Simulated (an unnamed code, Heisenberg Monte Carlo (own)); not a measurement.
# KMnF3: the spin model worked by hand

Given the computed couplings of KMnF3, work out by hand what they imply, and check the program's own numbers.

Main program and level: unnamed code; LDA with U = 4 eV on Mn d; plane-wave spin-polarised DFT, collinear, default PAW files, exchange couplings from one run's states.

In doubt: couplings from runs with rigid moments are approximate, which bears on exchange couplings and what follows from them.

## (1) Set-up

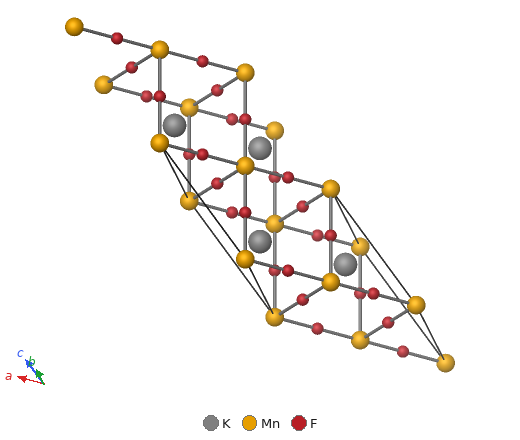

Start, viewed from a free direction; potassium grey, manganese orange, fluorine red. 1×1×2 cells are drawn. Some periodic images of atoms are drawn too.

## (2) The couplings

Contents of input.yaml:

```yaml
crystal:
  lattice:
    - [8.3786, 0.0, 0.0]
    - [4.1893, 4.1893, 0.0]
    - [4.1893, 0.0, 4.1893]
  atoms:
    - { symbol: K, position: [0.75, 0.5, 0.5] }
    - { symbol: K, position: [0.25, 0.5, 0.5] }
    - { symbol: Mn, position: [0.0, 0.0, 0.0], spin: 4.2 }
    - { symbol: Mn, position: [0.5, 0.0, 0.0], spin: -4.2 }
    - { symbol: F, position: [0.25, 0.0, 0.0] }
    - { symbol: F, position: [0.75, 0.0, 0.0] }
    - { symbol: F, position: [0.75, 0.5, 0.0] }
    - { symbol: F, position: [0.25, 0.5, 0.0] }
    - { symbol: F, position: [0.75, 0.0, 0.5] }
    - { symbol: F, position: [0.25, 0.0, 0.5] }
magnetization:
  spin_polarized: true
kpoints:
  mp_grid: { grid: [3, 6, 6] }
  band_path:
    path:
      - [0.0, 0.0, 0.0]
      - [0.0, 0.5, 0.0]
      - [0.25, 0.625, 0.25]
      - [0.75, 0.75, 0.375]
      - [0.0, 0.0, 0.0]
      - [0.5, 0.5, 0.5]
      - [0.5, 0.75, 0.25]
    npoints: 11
hamiltonian:
  xc: lda
  hubbard:
    sites: [{ species: Mn, l: d, u_eff: 4.0, starting_ns: occupation_matrices }]
    projectors: ortho-atomic
scf:
  occupations: { method: fermi_dirac, width: 0.1 }
  lower_state_search: "off"
output:
  write_bands: true
  eigenstates:
    nscf_kmesh: { grid: [4, 8, 8] }
    top_band: c67
    exchange_couplings: { magnetic: [{ species: Mn }] }
checkpoint:
  read: ground.run
```

Command:

```bash
$ dft run input.yaml --threads 4 --pin off --max-ram 8192MiB --backend cpu --events-out ev --progress --plain --runs-dir out
```

Numbers of over 12 decimals in the logs are rounded to 6 here.

Log:

```text
[...]
k-point 1 ↑: bands = [... 41 lower, 3.0973, 3.0973, 4.4979, 4.5148, 8.7353, 10.3279, 10.3279, 10.3386, ... 11 higher]
  k-point 2 ↑: bands = [... 41 lower, 3.2574, 3.2574, 4.3353, 4.4993, 9.7461, 10.3557, 10.3620, 10.3620, ... 11 higher]
  k-point 9 ↓: bands = [... 41 lower, 3.1895, 3.2173, 4.4858, 4.5714, 10.2697, 10.3447, 10.3527, 10.3783, ... 11 higher]
Occupation matrices written to <dir>
[key lines of the parts left out:]
SCF converged after 11 iterations
Magnetization: 0.0000 μB (45.0000 up, 45.0000 down)
Free energy (F): -15443.997758 eV
Fermi energy:    6.668233 eV
```

The job ended after 2.1 min (4 threads of Arm Neoverse V2, shared host; peak memory 1.8 GiB; 8.2 min of CPU time).

This run about the antiferromagnetic state, at constrained moments, gave the couplings below. The convention is E = −Σ J_ij e_i·e_j over ordered pairs of unit vectors, so every pair counts twice and J > 0 favours parallel moments. The Mn atoms that carry the moments see the same couplings, so one of them stands for all; s is +1 for neighbours whose moment is parallel in this state and −1 for opposed ones.

```csv
distance (Å),neighbours z,s,J (meV)
4.19,6,-1,-2.83
5.92,12,+1,-0.0375
```

Shells beyond 5.92 Å are left out: from this cut on the running sum stays, over the next shells, within 2.5 % of the sum out to 10.3 Å, so closeness to the program's value is partly built in; the exercise shows the formula.

## (3) The molecular field

In mean field each spin sees h = 2 J₀ m along its own direction, with J₀ = Σ z s J (the 2 comes from counting each pair twice). For classical unit spins m = coth x − 1/x with x = h/k_BT, which is x/3 for small x, so order sets in at k_BT = 2 J₀/3.

| distance (Å) | z × s × J | term (meV) | running J₀ (meV) | 2 J₀/3k_B (K) |
| --- | --- | --- | --- | --- |
| 4.19 | 6 × (-1) × (-2.83) | 17.0 | 17.0 | 131 |
| 5.92 | 12 × (+1) × (-0.0375) | -0.450 | 16.5 | 128 |

With k_B = 0.08617 meV/K: T = 2 × 16.53 / (3 × 0.08617) = 128 K. The program, summing all shells, gives 128 K.

## (4) Energies of other orders

The energy of a collinear order is −Σ z s J a spin, with the signs s of that order. Summed by program over every pair out to 10.3 Å, against the free energies of self-consistent runs at a smearing of 0.1 eV (meV a magnetic atom, above «antiferro q=(1/2,1/2,1/2) +−»; q in fractions of the reciprocal vectors of the smallest cell):

| typed order | from the couplings | self-consistent | largest moment (μB) |
| --- | --- | --- | --- |
| antiferro q=(0,1/2,1/2) +− | 10.8 | 10.6 | 4.18 |
| antiferro q=(0,0,1/2) +− | 22.0 | 22.2 | 4.19 |
| ferro + | 34.0 | 34.9 | 4.20 |

## (5) Outcome

| Item | Value |
| --- | --- |
| J₀ from the table | 16.5 meV |
| mean-field temperature by hand | 128 K |
| mean-field temperature of the program | 128 K |

What this shows: The table gives J₀ = 16.5 meV and a mean-field temperature of 128 K, 0.42 % from the program's value. Summed by distance, the neighbours at 4.19 Å support the order most, with 17.0 meV. The couplings miss the energies of the other orders by up to 3 %; leaving out the last 1 Å of pairs moves the sums by under 0.01 meV. Fluctuations lower the estimate: 83.9 K by Tyablikov, 86.4 K by Monte Carlo (own code), smoothed heat-capacity peak and 95.4 K by its susceptibility peak, against 128 K in mean field.

**Limits.** In sibling runs with other settings (the kind of rotation and the Hubbard U; 6 of 6 at rigid moments) the mean-field temperature, where this order stays the lowest by its couplings, runs from 100.0 to 395 K. This exercise is set only for crystals whose listed pairs give the program's mean-field value within 4 %, so that agreement is no test of the method. Temperatures are for classical spins of fixed length. The cell is a database entry; whether it is the phase that this substance takes at low temperature was not checked, so the results belong to this structure alone. The program's own search for lower states was off in the run that this rests on.

[Logs and program files are shortened in this print: banners, set-up blocks, solver, clock and traceback lines can be left out without a mark of their own.]

[Logs are printed without paths, hosts, clocks, repeated set-up lines and the standing remarks that a program may print on its own settings, such as how far it seeks lower states.]

[Hosts, paths, dates, database ids (printed as entryN), source tags and the programs' standing remarks are cut or masked in the printed files.]

[Where a cell is said to come from a database of computed structures, the database is the Materials Project.]
